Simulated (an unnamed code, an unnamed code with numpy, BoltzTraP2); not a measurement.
# Carriers in LuVO4, part 2 of 3

Aim: where do the bands of LuVO4 have their extrema, how heavy are electrons and holes, and what Seebeck coefficient follows?

unnamed code; DFT PBEsol, scalar-relativistic, plane waves, PAW.

So far, gap on the ground-state mesh (eV): step 2 (a first look on a coarse mesh) 3.04; step 3 (relaxing the atoms, k-mesh 6×6×6, smearing width 0.02 eV) 2.89.

## Step 4: Bands over the whole zone

Transport needs the bands over the whole zone. They are solved at fixed density on 10×10×10 points, with empty bands.

Input file input.yaml:

```yaml
crystal:
  lattice:
    - [-3.5115, 3.5115, 3.11525]
    - [3.5115, -3.5115, 3.11525]
    - [3.5115, 3.5115, -3.11525]
  atoms:
    - { symbol: Lu, position: [0.75, 0.25, 0.5] }
    - { symbol: Lu, position: [0.0, 0.0, 0.0] }
    - { symbol: V, position: [0.5, 0.5, 0.0] }
    - { symbol: V, position: [0.25, 0.75, 0.5] }
    - { symbol: O, position: [0.5112851532, 0.3242990231, 0.1869861301] }
    - { symbol: O, position: [0.0742990231, 0.3873128931, 0.3130138699] }
    - { symbol: O, position: [0.1373128931, 0.3242990231, 0.8130138699] }
    - { symbol: O, position: [0.0742990231, 0.7612851532, 0.6869861301] }
    - { symbol: O, position: [0.2387148468, 0.9257009769, 0.3130138699] }
    - { symbol: O, position: [0.6757009769, 0.4887148468, 0.8130138699] }
    - { symbol: O, position: [0.6126871069, 0.9257009769, 0.6869861301] }
    - { symbol: O, position: [0.6757009769, 0.8626871069, 0.1869861301] }
kpoints:
  mp_grid: { grid: [6, 6, 6] }
  band_path:
    path:
      - [[0.0, 0.0, 0.0], [0.0, 0.0, 0.5], [-0.5, 0.5, 0.5], [0.0, 0.0, 0.0], [0.44676166, 0.44676166, -0.44676166]]
      - [[-0.44676166, 0.55323834, 0.44676166], [-0.5, 0.5, 0.5]]
      - [[0.0, 0.0, 0.5], [0.25, 0.25, 0.25], [0.0, 0.5, 0.0], [0.0, 0.0, 0.0]]
    npoints: 8
hamiltonian:
  xc: pbesol
scf:
  occupations: { method: gaussian, width: 0.01 }
  n_extra_bands: 18
output:
  eigenvalues: true
  boltztrap: { nscf_kmesh: [10, 10, 10] }
checkpoint:
  read: start.run
  write: ck
  compress: false
  write_wavefunctions: false
  write_every: 100000
```

On the command line:

```bash
$ dft run input.yaml --threads 4 --pin off --max-ram 10240MiB --backend cpu --events-out ev --progress --plain --runs-dir out
```

Numbers of over 12 decimals in the logs are rounded to 6 here.

What it wrote:

```text
Warning: checkpoint.read: basis.xc_grid differs: saved 2, current 1 (points along each axis for each point of the dense box; where the key is left out runs that use forces, runs that use the stress, dielectric runs by a finite field, finite-displacement phonons, runs of phonons.displacement_patterns under a GGA or a meta-GGA, phonons by method: dfpt, dielectric runs by the response, runs on support functions, runs on [...]
[...]
Crystal: 12 atoms, lattice volume = 153.652 Å³
Basis set: ecut = 420 eV, 3031 PW (Γ)
Bands: 80, of which v1, the nominal top of the filled ones, is band 62 counted from 1 (61 counted from 0)
Symmetry: 16 space group operations
[...]
k-points: 30 of 216
[...]
SCF iter   1: F=—  HF=-39496.291300 eV  |F-HF|=—  |Δ(HF+E_count)|=         —  Δρ=1.77e-6  dr2=2.55e-9  ethr=2.48e-7  ⟨swp⟩=4.7  Hψ=20145  notcnv=0
eigensolver tolerance schedule: the retry pair's looser diagonalisation over-reported the residual by 120688.70 of it (diagonalisation noise at an unbounded share of the residual, at the tolerance the schedule requests for it); recorded, not acted on — ethr = c·dr2/N_el stays at c = 1.0e-1
[...]
SCF iter   2: F=—  HF=-39496.291298 eV  |F-HF|=—  |Δ(HF+E_count)|=   1.66e-6  Δρ=1.64e-6  dr2=2.97e-9  ethr=2.06e-12  ⟨swp⟩=9.8  Hψ=14416  notcnv=0
SCF iter   3: F=-39496.291298 eV  HF=-39496.291298 eV  |F-HF|=2.91e-10  |Δ(HF+E_count)|=  3.93e-10  Δρ=7.78e-7  dr2=7.68e-10  ethr=2.06e-12  ⟨swp⟩=2.2  Hψ=7338  notcnv=0
SCF 1 converged in 3 iterations: F = -39496.291298 eV  dr2 = 7.68e-10
[...]
NSCF: frozen V_eff on 67 k-points
[...]
SCF converged after 3 iterations
Free energy (F): -39496.291298 eV
[...]
Internal energy: -39496.291298 eV  (E = F + TS)
E sigma→0 (E₀):  -39496.291298 eV
Fermi energy:    9.200879 eV
[...]
--- Band table (eV; the first three rows and the last of 30) ---
  k-point 0: bands = [... 58 lower, 7.4499, 7.4999, 7.4999, 7.7562, 10.6455, 11.2116, 11.6082, 11.6099, ... 14 higher]
  k-point 1: bands = [... 58 lower, 7.3591, 7.3909, 7.5104, 7.7134, 10.7713, 11.2266, 11.5454, 11.6571, ... 14 higher]
  k-point 2: bands = [... 58 lower, 7.1722, 7.2753, 7.5064, 7.5916, 11.0705, 11.2912, 11.4184, 11.6955, ... 14 higher]
  k-point 29: bands = [... 58 lower, 7.1828, 7.1828, 7.2851, 7.2851, 11.3454, 11.3454, 11.6945, 11.6945, ... 14 higher]
```

It took 72 s on 4 threads of Intel Xeon at 2.50GHz (Skylake/Cascade Lake), shared host; peak memory 0.95 GiB.

Numbers from this step:

| Quantity | Value |
| --- | --- |
| free energy | -39496.2913 eV |

Electronic bands along the path, in eV, zero at the Fermi level of the run; v1 is the highest filled band, c1 the lowest empty one:

```csv
point,v4,v3,v2,v1,c1,c2,c3,c4
Γ,-1.75,-1.70,-1.70,-1.45,1.45,2.01,2.41,2.41
X,-2.12,-2.12,-1.69,-1.69,2.10,2.10,2.31,2.31
M,-2.02,-2.02,-1.92,-1.92,2.15,2.15,2.49,2.49
Γ,-1.75,-1.70,-1.70,-1.45,1.45,2.01,2.41,2.41
Z,-2.10,-2.10,-1.84,-1.84,2.13,2.19,2.42,2.53
jump to Z0,-2.10,-2.10,-1.84,-1.84,2.13,2.19,2.42,2.53
M,-2.02,-2.02,-1.92,-1.92,2.15,2.15,2.49,2.49
jump to X,-2.12,-2.12,-1.69,-1.69,2.10,2.10,2.31,2.31
P,-2.32,-2.32,-1.72,-1.72,2.28,2.28,2.35,2.35
N,-2.18,-2.11,-1.61,-1.59,2.21,2.25,2.29,2.34
Γ,-1.75,-1.70,-1.70,-1.45,1.45,2.01,2.41,2.41
```

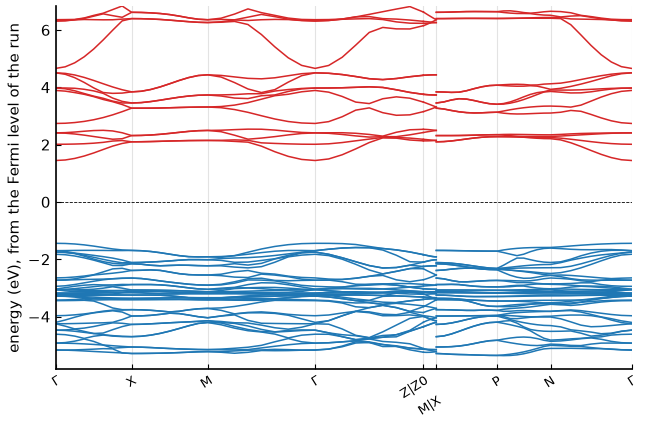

Electronic bands along the path; lines of filled and empty bands in two colours.

On this path the gap is direct, 2.89 eV, with the valence top at Γ and the conduction bottom at Γ.

## Step 5: Effective masses

Central differences along 13 directions give the curvature at each extremum. Two step lengths are used, which the caption names.

input.yaml, the sections that differ from step 4:

```yaml
kpoints:
  mp_grid: { grid: [6, 6, 6] }
output:
  eigenvalues: true
  eigenstates:
    kpoints:
      - [0.0, 0.0, 0.0]
      - [-0.004470981, 0.004470981, 0.004470981]
      - [0.004470981, -0.004470981, 0.004470981]
      - [0.003966459, 0.003966459, -0.003966459]
      - [0.0, 0.0, 0.006322921]
      - [-0.006322921, 0.006322921, 0.0]
      - [-0.00035675, 0.005966171, 0.00035675]
      - [-0.005966171, 0.00035675, 0.005966171]
      [... 98 more points cut here ...]
# crystal, hamiltonian, scf, checkpoint: as in step 4
```

What it wrote:

```text
[...]
Crystal: 12 atoms, lattice volume = 153.652 Å³
Basis set: ecut = 420 eV, 3031 PW (Γ)
Bands: 80, of which v1, the nominal top of the filled ones, is band 62 counted from 1 (61 counted from 0)
Symmetry: 16 space group operations
[...]
k-points: 30 of 216
[...]
SCF iter   3: F=-39496.291298 eV  HF=-39496.291298 eV  |F-HF|=2.91e-10  |Δ(HF+E_count)|=  3.93e-10  Δρ=7.78e-7  dr2=7.68e-10  ethr=2.06e-12  ⟨swp⟩=2.2  Hψ=7338  notcnv=0
SCF 1 converged in 3 iterations: F = -39496.291298 eV  dr2 = 7.68e-10
[...]
SCF converged after 3 iterations
Free energy (F): -39496.291298 eV
[...]
Internal energy: -39496.291298 eV  (E = F + TS)
E sigma→0 (E₀):  -39496.291298 eV
Fermi energy:    9.200879 eV
[...]
--- Band table (eV; the first three rows and the last of 30) ---
  k-point 0: bands = [... 58 lower, 7.4499, 7.4999, 7.4999, 7.7562, 10.6455, 11.2116, 11.6082, 11.6099, ... 14 higher]
  k-point 1: bands = [... 58 lower, 7.3591, 7.3909, 7.5104, 7.7134, 10.7713, 11.2266, 11.5454, 11.6571, ... 14 higher]
  k-point 2: bands = [... 58 lower, 7.1722, 7.2753, 7.5064, 7.5916, 11.0705, 11.2912, 11.4184, 11.6955, ... 14 higher]
  k-point 29: bands = [... 58 lower, 7.1828, 7.1828, 7.2851, 7.2851, 11.3454, 11.3454, 11.6945, 11.6945, ... 14 higher]
```

Elapsed: 63 s, on 4 threads; peak memory 0.98 GiB; 3.4 min of CPU time.

This step gave:

```yaml
gap: 2.889 eV
least_direct_gap_at_the_extrema: 2.889 eV
```

Principal masses from central differences at 0.008 and 0.03 1/Å; none where several bands meet, where no mass tensor could be fitted or where the gap at the point is too small for a parabola. Band extrema:

```csv
band,point,k1,k2,k3,valleys in the zone,degeneracy,E - E_VBM (eV),direct gap there (eV),m1 (m_e),m2 (m_e),m3 (m_e),DOS mass of one valley (m_e),conductivity mass (m_e),non-parabolicity (1/eV)
conduction,Γ,0,0,0,1,1,2.889,2.889,0.876,1.27,1.27,1.12,1.1,-
valence,Γ,0,0,0,1,1,0,2.889,-,-,-,-,-,-
```

Cartesian directions of the cell. Directional masses, by row:

```csv
band,point,branch from the edge,offset from the edge (eV),m along 100 (m_e),m along 010 (m_e),m along 001 (m_e),m along 110 (m_e),m along 101 (m_e),m along 011 (m_e),m along 111 (m_e)
conduction,Γ,1,0,1.27,1.27,0.876,1.27,1.04,1.04,1.1
valence,Γ,1,0,3.71,3.71,-,3.71,6.98,6.98,5.53
```

The band alignment (eV, zero at the valence-band maximum):

```csv
,energy (eV)
conduction Γ,2.89
valence Γ,0.00
```

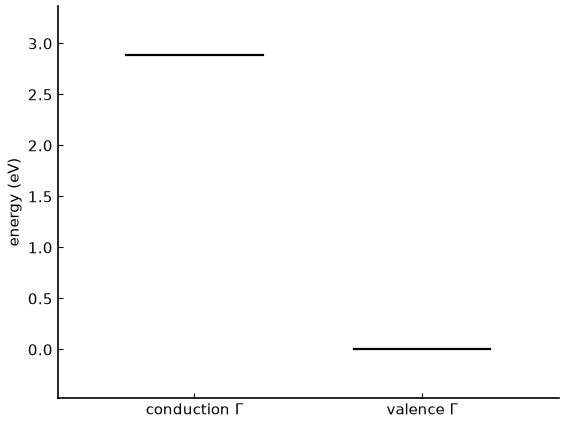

Band alignment.

The refined gap is 2.889 eV, within a few meV of the value on the ground-state mesh. Spin–orbit coupling is left out, and with these heavy atoms it can move the edges and change the masses.

## Step 6: Transport from the interpolated bands

Boltzmann transport with one relaxation time: doping only moves the chemical potential, and τ drops out of the Seebeck and Hall coefficients.

This step: DFT PBEsol, scalar-relativistic, plane waves, PAW (unnamed code with numpy post-processing).

This step gave:

| Item | Value |
| --- | --- |
| hole density-of-states mass at 300 K | 6.8 m_e, all valleys |
| electron density-of-states mass at 300 K | 1.15 m_e, all valleys; rough where light |
| gap used | 2.889 eV |

Rigid bands, constant relaxation time; rows that the mesh does not resolve are left out; y agrees with x. Transport, by row, the first 40 of 48 rows:

```csv
T (K),"doping (cm^-3, + holes)",mu - E_VBM (eV),S x (uV/K),S z (uV/K),sigma/tau x (1/(Ω m s)),sigma/tau z (1/(Ω m s)),kappa_e/tau x (W/(m K s)),kappa_e/tau z (W/(m K s)),S² sigma/tau x (W/(m K² s)),S² sigma/tau z (W/(m K² s)),"R_H, B along z (cm³/C)",Lorenz number (1e-8 V²/K²),conductivity mass (m_e),minority/majority carriers,mean S with tau ~ 1/DOS (uV/K)
300,-1.00e21,3.168,-37,-35.1,1.68e19,2.31e19,1.19e14,1.63e14,2.30e10,2.85e10,-0.00624,2.35,1.49,2.60e-54,-13.5
300,-3.00e20,3.02,-76.3,-75.4,5.79e18,8.17e18,3.86e13,5.41e13,3.38e10,4.65e10,-0.0208,2.21,1.28,2.70e-51,-45.3
300,-1.00e20,2.946,-137.2,-136.6,2.04e18,2.89e18,1.24e13,1.75e13,3.83e10,5.39e10,-0.0625,2.03,1.21,1.40e-49,-97.7
300,-3.00e19,2.897,-225,-224.9,6.25e17,8.87e17,3.59e12,5.04e12,3.16e10,4.49e10,-0.208,1.91,1.19,3.20e-48,-179.8
300,-1.00e19,2.863,-314.5,-314.7,2.10e17,2.97e17,1.17e12,1.65e12,2.07e10,2.95e10,-0.625,1.86,1.18,3.60e-47,-266.9
300,-3.00e18,2.83,-416.3,-416.7,6.31e16,8.94e16,3.50e11,4.91e11,1.09e10,1.55e10,-2.08,1.84,1.18,4.30e-46,-367.8
300,-1.00e18,2.801,-510.5,-510.9,2.10e16,2.98e16,1.16e11,1.63e11,5.48e9,7.78e9,-6.25,1.84,1.18,4.00e-45,-461.6
300,-1.00e17,2.741,-708.6,-709.1,2.11e15,2.98e15,1.16e10,1.63e10,1.06e9,1.50e9,-62.5,1.83,1.18,4.00e-43,-659.6
300,1.00e17,0.2172,925.6,964.2,6.18e14,3.63e14,3.36e9,2.17e9,5.29e8,3.38e8,58.3,1.85,5.29,4.00e-43,887.5
300,1.00e18,0.1576,727.2,765.7,6.18e15,3.64e15,3.36e10,2.17e10,3.27e9,2.13e9,5.83,1.85,5.29,4.00e-45,689.1
300,3.00e18,0.1292,632.5,671.1,1.85e16,1.09e16,1.01e11,6.51e10,7.42e9,4.91e9,1.94,1.85,5.29,4.40e-46,594.5
300,1.00e19,0.0979,528.9,567.4,6.18e16,3.64e16,3.37e11,2.17e11,1.73e10,1.17e10,0.582,1.86,5.29,4.00e-47,490.9
300,3.00e19,0.0691,434.6,472.8,1.85e17,1.10e17,1.01e12,6.54e11,3.50e10,2.45e10,0.194,1.86,5.28,4.30e-48,396.6
300,1.00e20,0.0364,332,369.3,6.16e17,3.71e17,3.41e12,2.21e12,6.78e10,5.06e10,0.0581,1.88,5.28,3.70e-49,294
300,3.00e20,0.0036,240.7,275.5,1.83e18,1.16e18,1.05e13,6.89e12,1.06e11,8.77e10,0.0193,1.93,5.26,3.40e-50,202.5
300,1.00e21,-0.0422,150,175.2,5.89e18,4.24e18,3.74e13,2.57e13,1.33e11,1.30e11,0.00573,2.09,5.28,1.80e-51,107.6
600,-1.00e21,3.156,-70.9,-70.5,1.61e19,2.22e19,2.04e14,2.94e14,8.11e10,1.10e11,-0.00633,2.15,1.55,4.10e-27,-28.8
600,-3.00e20,3.001,-136.5,-134.9,5.53e18,7.75e18,6.57e13,9.20e13,1.03e11,1.41e11,-0.021,1.98,1.35,2.70e-25,-89.8
600,-1.00e20,2.912,-215.5,-214,1.93e18,2.71e18,2.17e13,3.03e13,8.94e10,1.24e11,-0.0628,1.87,1.29,4.70e-24,-164.9
600,-3.00e19,2.837,-312.9,-311.6,5.87e17,8.29e17,6.43e12,8.97e12,5.75e10,8.05e10,-0.209,1.82,1.27,6.60e-23,-260.3
600,-1.00e19,2.776,-405.6,-404.4,1.97e17,2.78e17,2.13e12,2.98e12,3.24e10,4.54e10,-0.628,1.8,1.26,6.40e-22,-352.3
600,-3.00e18,2.713,-508.7,-507.5,5.91e16,8.34e16,6.39e11,8.92e11,1.53e10,2.15e10,-2.09,1.79,1.26,7.30e-21,-455.2
600,-1.00e18,2.655,-603.2,-602,1.97e16,2.78e16,2.13e11,2.97e11,7.17e9,1.01e10,-6.28,1.79,1.26,6.60e-20,-549.6
600,-1.00e17,2.536,-801.5,-800.4,1.97e15,2.78e15,2.13e10,2.97e10,1.27e9,1.78e9,-62.8,1.79,1.26,6.60e-18,-747.9
600,1.00e17,0.4911,1034,1056,5.49e14,4.12e14,6.60e9,4.94e9,5.87e8,4.60e8,57.2,2,5.6,6.60e-18,973.4
600,1.00e18,0.372,835.5,857.3,5.49e15,4.12e15,6.60e10,4.94e10,3.83e9,3.03e9,5.72,2,5.6,6.60e-20,775
600,3.00e18,0.3152,740.9,762.6,1.65e16,1.24e16,1.98e11,1.48e11,9.04e9,7.20e9,1.91,2,5.6,7.40e-21,680.3
600,1.00e19,0.2528,637.2,658.9,5.49e16,4.12e16,6.60e11,4.94e11,2.23e10,1.79e10,0.572,2,5.6,6.60e-22,576.6
600,3.00e19,0.1958,542.7,564.3,1.65e17,1.24e17,1.98e12,1.48e12,4.85e10,3.94e10,0.191,2,5.6,7.30e-23,482.2
600,1.00e20,0.1326,439.7,460.9,5.47e17,4.14e17,6.61e12,4.96e12,1.06e11,8.78e10,0.0572,2.01,5.6,6.50e-24,379.1
600,3.00e20,0.0733,347.2,367.1,1.63e18,1.25e18,1.98e13,1.50e13,1.97e11,1.68e11,0.019,2.02,5.62,6.80e-25,286.3
600,1.00e21,0.0025,250.7,266.9,5.33e18,4.21e18,6.56e13,5.10e13,3.35e11,3.00e11,0.00567,2.04,5.69,5.20e-26,189.6
900,-1.00e21,3.128,-101.4,-106.9,1.45e19,2.02e19,2.35e14,3.74e14,1.49e11,2.31e11,-0.00682,1.91,1.72,8.10e-18,-46.9
900,-3.00e20,2.966,-180.7,-181.7,5.06e18,7.09e18,7.96e13,1.20e14,1.65e11,2.34e11,-0.0218,1.8,1.47,2.20e-16,-125.4
900,-1.00e20,2.856,-266.3,-266.5,1.76e18,2.48e18,2.70e13,4.01e13,1.25e11,1.76e11,-0.0647,1.74,1.41,2.70e-15,-209.6
900,-3.00e19,2.753,-366.5,-366.6,5.38e17,7.56e17,8.14e12,1.20e13,7.22e10,1.02e11,-0.215,1.72,1.39,3.40e-14,-309.1
900,-1.00e19,2.666,-460.2,-460.2,1.80e17,2.53e17,2.72e12,4.00e12,3.81e10,5.36e10,-0.645,1.71,1.38,3.10e-13,-402.5
900,-3.00e18,2.571,-563.5,-563.6,5.41e16,7.60e16,8.15e11,1.20e12,1.72e10,2.42e10,-2.15,1.71,1.38,3.50e-12,-505.8
900,-1.00e18,2.486,-658.1,-658.1,1.80e16,2.54e16,2.72e11,4.00e11,7.81e9,1.10e10,-6.45,1.71,1.38,3.20e-11,-600.4
900,-1.00e17,2.307,-856.5,-856.5,1.80e15,2.54e15,2.72e10,4.00e10,1.32e9,1.86e9,-64.5,1.71,1.38,3.20e-9,-798.7
```

Mean of the diagonal. The Seebeck coefficient by p-type doping:

```csv
p-type doping (cm^-3),300 K (μV/K),600 K (μV/K),900 K (μV/K)
1.0e17,938,1041,1098
1.0e18,740,843,899
3.0e18,645,748,805
1.0e19,542,644,701
3.0e19,447,550,606
1.0e20,344,447,503
3.0e20,252,354,409
1.0e21,158,256,308
```

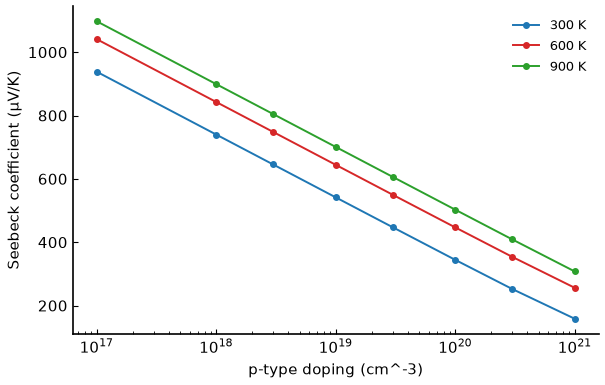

Seebeck coefficient, plotted against p-type doping.

The density of states has structure finer than the step of the table below, so its rows give means over 0.25 eV, whole bins alone (the curve runs from -1.5 to 4.38 eV). Peaks (eV: height): -1.420: 34.2, -0.800: 20.6, -0.460: 16.1, -0.260: 16.6, 3.700: 29.2.

Density of states against energy, zero at the valence-band maximum; means over each step:

```csv
energy (eV),density of states (states/eV/cell)
-1.25,18.2
-1.00,13.2
-0.75,14.8
-0.50,13.8
-0.25,12.9
0.00,2.09
0.25,0
0.50,0
0.75,0
1.00,0
1.25,0
1.50,0
1.75,0
2.00,0
2.25,0
2.50,0
2.75,0
3.00,0.451
3.25,1.23
3.50,8.23
3.75,18.4
4.00,3.68
4.25,0.661
```

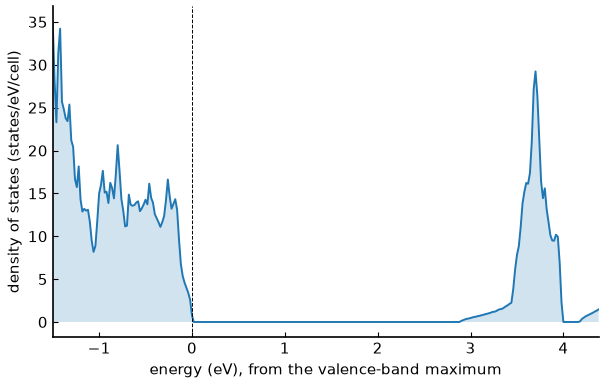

Density of states against energy.

Settings: bands on 10×10×10 points, 670 star functions (5 a point), sums on 63×63×60; no shift of the gap.

The thermal density-of-states mass of electrons, 1.1 mₑ, agrees with 1.1 mₑ from the curvature and the valley count.

(Continued in part 3 of 3.)

[Launcher and loader lines and one remark on files are left out of these logs.]

[Logs are printed without paths, hosts, clocks, repeated set-up lines and the standing remarks that a program may print on its own settings, such as how far it seeks lower states.]

[Hosts, paths, dates, database ids (printed as entryN), source tags and the programs' standing remarks are cut or masked in the printed files.]
